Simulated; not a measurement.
# Al2Ru: other elements on the same sites, part 4 of 4

The structure type of Al2Ru is kept and its elements are changed: Ru → Si; Al → Si, Ru → Mo. Wanted are volume, gap and formation energy of each.

DFT PBEsol, scalar-relativistic, plane waves, PAW. The steps go on from the part before.

## Step 9: Full relaxation (Si2Mo)

input.yaml reads:

```yaml
crystal:
  lattice:
    - [-1.5954094428, 1.5954094428, 3.9095647305]
    - [1.5954094428, -1.5954094428, 3.9095647305]
    - [1.5954094428, 1.5954094428, -3.9095647305]
  atoms:
    - { symbol: Si, position: [0.6647643354, 0.6647643354, 0.0] }
    - { symbol: Si, position: [0.3352356646, 0.3352356646, 0.0] }
    - { symbol: Mo, position: [0.0, 0.0, 0.0] }
basis:
  ecutwfc: 420
kpoints:
  mp_grid: { grid: [18, 18, 18] }
hamiltonian:
  xc: pbesol
scf:
  occupations: { method: gaussian, width: 0.1 }
output:
  forces: true
  stress: true
  eigenvalues: true
relax:
  adjacent_minimum: "off"
  f_tol: 0.01
  max_steps: 60
  cell: { stress_tol: 0.1 }
```

Command:

```bash
$ dft run input.yaml --threads 1 --pin off --max-ram 2560MiB --backend cpu --events-out ev --progress --plain --runs-dir out
```

Standard output:

```text
Warning: RAYON_NUM_THREADS=1 ignored (pool sized by the plan → 1); use --threads N
basis.fft_grid_basis auto: the FFT boxes are laid along the combinations [[1, 0, 1], [0, 1, 1], [0, 0, 1]] of the cell's own vectors, 3.191, 3.191 and 4.514 Å long. The dense box has 24×24×32 points. Along the cell's own vectors, as sized, it would have 32×32×32, 1.78 times as many. Of the 16 symmetry operations that the crystal satisfies within crystal.symmetry.tolerance (time reversal apart; of a slab, those that keep its plane) the dense box along the cell's own vectors carries 16, and the one as laid loses 12 of those. basis.fft_grid_basis: typed keeps the cell's own vectors: state it where this run's energies or levels are differenced outside the engine with another run's, or held beside a run that keeps those vectors.
Engine: dft, aarch64-unknown-linux-gnu
Pseudopotentials: kind: paw
Pseudopotential: Si, paw, valence charge 4, recommended cutoff 420 eV (normal), Si.paw
Pseudopotential: Mo, paw, valence charge 14, recommended cutoff 420 eV (normal), Mo.paw
Functional definition: PBEsol
  exchange = pbesol_x
  correlation = pbesol_c
Crystal: 3 atoms, lattice volume = 39.805 Å³
Basis set: ecut = 420 eV, 769 PW (Γ), FFT grids on a1+a3, a2+a3, a3, exchange–correlation on 48×48×64 points (8 copies of the dense FFT grid, shifted against one another)
Bands: 15, of which v1, the nominal top of the filled ones, is band 11 counted from 1 (10 counted from 0)
Symmetry: 16 space group operations
Space group: I4/mmm (ITA 139), of the structure as read, at distance tolerance 3.4e-5 Å
k-points: 480 of 5832
Non-local potential: Si, projectors of the file, l = 0: 2, l = 1: 2, l = 2: 2
Non-local potential: Mo, projectors of the file, l = 0: 3, l = 1: 2, l = 2: 2, l = 3: 1
PAW form: soft (Blöchl's): semilocal exchange-correlation on the pseudo side does not see the compensation charge
PAW frozen core: Si, regenerated for the run's functional, and the local potential with it (the file was generated under x = pbe(κ = 0.804, μ = 0.2195149727645171), c = pbe(β = 0.06672455060314922))
PAW frozen core: Mo, regenerated for the run's functional, and the local potential with it (the file was generated under x = pbe(κ = 0.804, μ = 0.2195149727645171), c = pbe(β = 0.06672455060314922))
PAW one-centre angular grid: Si, 110 points (default); XC on 64 Gauss nodes
PAW one-centre angular grid: Mo, 590 points (default); XC on 64 Gauss nodes
Initial density: superposition of atomic densities (neutral atoms: chi_scale 0, normalization atom), corrected by the library's trained network
Initial wavefunctions: pseudopotential atomic-orbital guess
Functional: x = pbesol(κ = 0.804, μ = 0.12345679012345678), c = pbesol(β = 0.046)
SCF iter   1: F=—  HF=-6142.269213 eV  |F-HF|=—  |Δ(HF+E_count)|=         —  Δρ=5.26e-3  dr2=8.02e-3  ethr=1.77e-3  ⟨swp⟩=5.1  Hψ=40863  notcnv=0
preconditioner: auto → Kerker (q_TF=auto, 2.472 Å⁻¹)  [metal: Δε(μ)=0.089 eV  Ē_g=7.806 eV  σ=0.100 eV  W_gap=0.43  n_scr=10 (ndim 8)  ℏωp=22.0 eV  f_vac=0.000  D(μ)=0.22/eV (n_scr^D=0)]
SCF iter   2: F=—  HF=-6142.267708 eV  |F-HF|=—  |Δ(HF+E_count)|=   1.51e-3  Δρ=2.65e-3  dr2=1.87e-3  ethr=3.64e-5  ⟨swp⟩=1.3  Hψ=11377  notcnv=0
SCF iter   3: F=—  HF=-6142.267284 eV  |F-HF|=—  |Δ(HF+E_count)|=   4.24e-4  Δρ=6.31e-4  dr2=1.79e-4  ethr=8.49e-6  ⟨swp⟩=2.0  Hψ=12049  notcnv=0
SCF iter   4: F=—  HF=-6142.267240 eV  |F-HF|=—  |Δ(HF+E_count)|=   4.47e-5  Δρ=1.27e-4  dr2=6.03e-6  ethr=8.12e-7  ⟨swp⟩=2.6  Hψ=10831  notcnv=0
SCF iter   5: F=—  HF=-6142.267235 eV  |F-HF|=—  |Δ(HF+E_count)|=   4.32e-6  Δρ=2.13e-5  dr2=1.71e-7  ethr=2.74e-8  ⟨swp⟩=2.1  Hψ=10037  notcnv=0
SCF iter   6: F=-6142.267235 eV  HF=-6142.267235 eV  |F-HF|=1.16e-9  |Δ(HF+E_count)|=   2.41e-8  Δρ=3.08e-6  dr2=2.84e-9  ethr=4.55e-10  ⟨swp⟩=4.8  Hψ=28903  notcnv=0
SCF 1 converged in 6 iterations: F = -6142.267235 eV  dr2 = 2.84e-9
relax step   1: F+E_penalty+E_count = -6142.26723524 eV  Δ(F+E_penalty+E_count) = +0.000e0 eV  max|allowed force component| = 2.579e-2 eV/Å  Δτ_max = 0.0000 Å  P = -0.010 GPa  Ω = 39.805 Å³  (6 SCF iters, dr2 threshold 1.00e-7 eV, accepted)
Crystal: 3 atoms, lattice volume = 39.797 Å³
Initial density: handed on by an earlier stage of this run
Initial wavefunctions: those handed on with the density
iter 1 solved again at ethr=1.30e-8 eV; its pass at ethr=3.10e-3 eV (dr2=2.86e-6 eV) is discarded
SCF iter   1: F=—  HF=-6142.267277 eV  |F-HF|=—  |Δ(HF+E_count)|=         —  Δρ=9.09e-5  dr2=3.00e-6  ethr=1.30e-8  ⟨swp⟩=2.1  Hψ=43080  notcnv=0
preconditioner: auto → Kerker (q_TF=auto, 2.472 Å⁻¹)  [metal: Δε(μ)=0.005 eV  Ē_g=7.799 eV  σ=0.100 eV  W_gap=0.03  n_scr=10 (ndim 8)  ℏωp=22.0 eV  f_vac=0.000  D(μ)=0.24/eV (n_scr^D=0)]
SCF iter   2: F=—  HF=-6142.267274 eV  |F-HF|=—  |Δ(HF+E_count)|=   3.08e-6  Δρ=4.67e-5  dr2=6.87e-7  ethr=1.30e-8  ⟨swp⟩=1.6  Hψ=8196  notcnv=0
SCF iter   3: F=—  HF=-6142.267274 eV  |F-HF|=—  |Δ(HF+E_count)|=   2.24e-7  Δρ=1.38e-5  dr2=1.13e-7  ethr=3.12e-9  ⟨swp⟩=2.5  Hψ=11362  notcnv=0
SCF iter   4: F=-6142.267274 eV  HF=-6142.267274 eV  |F-HF|=1.55e-9  |Δ(HF+E_count)|=   2.96e-8  Δρ=2.68e-6  dr2=2.57e-9  ethr=1.89e-10  ⟨swp⟩=4.0  Hψ=23015  notcnv=0
SCF 2 converged in 4 iterations: F = -6142.267274 eV  dr2 = 2.57e-9
relax step   2: F+E_penalty+E_count = -6142.26727386 eV  Δ(F+E_penalty+E_count) = -3.862e-5 eV  max|allowed force component| = 5.592e-3 eV/Å  Δτ_max = 0.0010 Å  P = +0.004 GPa  Ω = 39.797 Å³  energy of the carried Pulay correction = +1.741e-6 eV  (4 SCF iters, dr2 threshold 4.16e-8 eV, accepted)
Initial wavefunctions: pseudopotential atomic-orbital guess (no wavefunctions were taken with the density)
iter 1 solved again at ethr=2.84e-8 eV; its pass at ethr=3.10e-3 eV (dr2=6.25e-6 eV) is discarded
SCF iter   1: F=—  HF=-6142.267275 eV  |F-HF|=—  |Δ(HF+E_count)|=         —  Δρ=2.92e-6  dr2=2.65e-9  ethr=2.84e-8  ⟨swp⟩=3.2  Hψ=62269  notcnv=0
SCF iter   2: F=—  HF=-6142.267272 eV  |F-HF|=—  |Δ(HF+E_count)|=   2.52e-6  Δρ=1.62e-6  dr2=1.07e-9  ethr=1.20e-11  ⟨swp⟩=2.1  Hψ=11501  notcnv=0
SCF iter   3: F=-6142.267272 eV  HF=-6142.267272 eV  |F-HF|=5.18e-11  |Δ(HF+E_count)|=  3.42e-10  Δρ=4.14e-7  dr2=7.89e-11  ethr=1.00e-12  ⟨swp⟩=3.1  Hψ=28258  notcnv=0
SCF 3 converged in 3 iterations: F = -6142.267272 eV  dr2 = 7.89e-11
relax step   3: F+E_penalty+E_count = -6142.26727203 eV  Δ(F+E_penalty+E_count) = +1.835e-6 eV  max|allowed force component| = 5.575e-3 eV/Å  Δτ_max = 0.0000 Å  P = +0.004 GPa  Ω = 39.797 Å³  stress off target by 4.38e-2 GPa  SCF on the basis re-selected at this cell (its energy is not comparable with the rows above)  (3 SCF iters)
basis re-selected at this cell: Δ(F+E_penalty+E_count) = +1.835e-6 eV, ΔP = -0.000 GPa vs the last step (what re-selecting the basis moved, of the pressure what is left beyond the Pulay correction that the steps carried, after the strain that the cell walked since its last selection, with what the two solves' SCF thresholds leave and, on support functions, any second-order correction that the steps lacked; it is no measure of the basis error at this ecutwfc). This SCF's stress stands 4.38e-2 GPa from its target on what of the cell is left free (relax.cell.stress_tol is 1.00e-1 GPa) and its largest allowed force component is 5.57e-3 eV/Å (relax.f_tol is 1.00e-2 eV/Å): within both
SCF converged after 3 iterations
Free energy (F): -6142.267272 eV
Harris-Foulkes:  -6142.267272 eV  (|F-HF|=5.18e-11)
Internal energy: -6142.266088 eV  (E = F + TS)
E sigma→0 (E₀):  -6142.266680 eV
Entropy (-TS):   -0.001184 eV (-0.395 meV/atom)
Fermi energy:    16.085283 eV
--- Per-component energies (eV) ---
  E_band       = -44.044336
  E_kinetic    = 532.256024
  E_local      = -1144.317723  (includes V_loc(G=0)·N_el)
  E_nonlocal   = 194.887227
  E_hartree    = 426.263225
  E_xc         = -297.049905
  E_vxc        = -329.136854  (∫ρ·V_xc dr)
  E_paw        = -4141.766325  (= ΣΔE_a)
  E_vpaw       = -150.259270  (= ΣTr[D̂ρ^β])
  E_aug_tail   = 0.000042  (compensation charges beyond the density's cutoff)
  E_ewald      = -1712.811075
  E_core_change = 0.272421  (= ΣΔE_core)
  E_smearing   = -0.001184  (= −TS)
  E_closure    = -0.000000  (closes the sum)
  Σ components = -6142.267272   (vs F -6142.267272, Δ=0.00e0)
--- Forces (eV/Å), atoms counted from 1 ---
  atom   1  Si     0.00000000     0.00000000     0.00557464
  atom   2  Si    -0.00000000    -0.00000000    -0.00557464
  atom   3  Mo    -0.00000000     0.00000000     0.00000000
  max |Σ_I F_I| component: 1.39e-17 eV/Å
--- Stress (GPa, compression-positive) ---
        0.027689       0.000000      -0.000000
        0.000000       0.027689       0.000000
       -0.000000       0.000000      -0.043831
  P = ⅓ Tr σ = 0.0038 GPa (0.038 kbar)
--- Band table (eV; the first three rows and the last of 480) ---
  k-point 0: bands = ["-44.5265", "-18.7144", "-18.6278", "-18.6278", "2.5873", "9.6178", "12.6848", "12.9447", "13.4465", "13.4465", "16.4659", "19.2237", "19.3181", "19.6381", "19.6381"]
  k-point 1: bands = ["-44.5253", "-18.7128", "-18.6359", "-18.6347", "2.6843", "9.7052", "12.2879", "12.9730", "13.1928", "13.8788", "16.0886", "18.9880", "19.4310", "19.5054", "19.6864"]
  k-point 2: bands = ["-44.5220", "-18.7081", "-18.6589", "-18.6545", "2.9710", "9.9496", "11.7468", "12.5820", "13.0611", "14.4596", "15.1907", "18.5197", "19.4411", "19.7524", "19.8015"]
  k-point 479: bands = ["-44.5259", "-18.7402", "-18.6295", "-18.6295", "4.5067", "5.9163", "12.4645", "13.8530", "15.4958", "15.4958", "15.6275", "15.6275", "16.6020", "20.8476", "21.3308"]
--- Relaxed structure (2 steps of the walk, 2 accepted, 1 SCFs on fresh bases) ---
  F+E_penalty+E_count = -6142.26727203 eV   max|allowed force component| = 5.575e-3 eV/Å   (the final SCF, on the basis selected at the relaxed cell)
  cell:  # Å, volume = 39.7966 Å³
    - [-1.594992936048229, 1.594992936048229, 3.910821695110811]
    - [1.594992936048229, -1.594992936048229, 3.910821695110811]
    - [1.594992936048229, 1.594992936048229, -3.910821695110811]
  atoms:
    - { symbol: Si, position: [0.6648938617217467, 0.6648938617217467, 1.0688481751744494e-35] }
    - { symbol: Si, position: [0.3351061382782532, 0.3351061382782532, 1.8233292400034725e-35] }
    - { symbol: Mo, position: [1.8488028671959838e-20, 1.8488028671959814e-20, -2.892177415177922e-35] }
```

Wall time 40 s (1 thread of Arm Neoverse V2, shared host); peak memory 0.54 GiB.

Relaxation path:

| step | energy from step 1 (eV/cell) | largest force component (eV/Å) | pressure (GPa) | volume (Å³) |
| --- | --- | --- | --- | --- |
| 1 | 0.0000 | 0.0258 | -0.01 | 39.80 |
| 2 | 0.0000 | 0.0056 | 0.00 | 39.80 |
| 3 | 0.0000 | 0.0056 | 0.00 | 39.80 |

Step 1 is the start. Step 3 repeats the geometry before it on a plane-wave basis chosen anew for that cell, so its energy need not be comparable with the rows above.

Lengths and angles in the start's conventional setting:

|  | before | after | change |
| --- | --- | --- | --- |
| a (Å) | 3.191 | 3.190 | 0.0 % |
| b (Å) | 3.191 | 3.190 | 0.0 % |
| c (Å) | 7.819 | 7.822 | 0.0 % |
| volume (Å³/atom) | 13.27 | 13.27 | 0.0 % |
| shortest distance (Å) | 2.577 | 2.579 | +0.1 % |
| space group (0.01 Å) | I4/mmm | I4/mmm | same |

Forces and stress were held to the start's 16 operations: a distortion of lower symmetry was not tested.

## Step 10: Side by side

| swap | formula | volume (Å³/atom) | a (Å) | b (Å) | c (Å) | gap (eV) | space group | ΔH_f (eV/atom) |
| --- | --- | --- | --- | --- | --- | --- | --- | --- |
| none | Al2Ru | 13.68 | 4.755 | 4.755 | 4.755 | metal | I4/mmm (139) | -0.656 |
| Ru → Si | Al2Si | 15.68 | 4.724 | 4.724 | 4.724 | metal | I4/mmm (139) | 0.124 |
| Al → Si, Ru → Mo | Si2Mo | 13.27 | 4.515 | 4.515 | 4.515 | metal | I4/mmm (139) | -0.604 |

Lengths are those of the computed cell. ΔH_f is taken against the elements in their standard states, computed with the same functional; temperature and zero-point motion are left out.

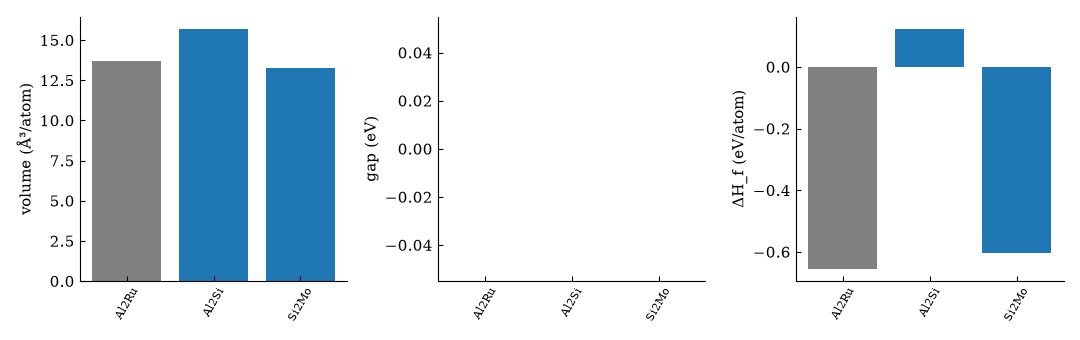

Volume, gap and formation energy of each crystal; the start is grey.

## Step 11: Results

The summary covers parts 1 to 4.

```
                quantity                                                value
         Ru → Si (Al2Si)  15.68 Å³/atom, gap none (metal), ΔH_f +0.12 eV/atom
Al → Si, Ru → Mo (Si2Mo)  13.27 Å³/atom, gap none (metal), ΔH_f -0.60 eV/atom
```

What this shows: Per atom and against the relaxed parent, Al2Si is the largest of the new crystals (+14.7 %) and Si2Mo the smallest (-3.0 %). All of them are metals at this level. Al2Ru has the lowest formation energy in this structure (-0.66 eV/atom). Al2Si lies above the elements, so it would not form from them in this structure. A negative value alone does not show stability: other structures and competing compounds were not computed.
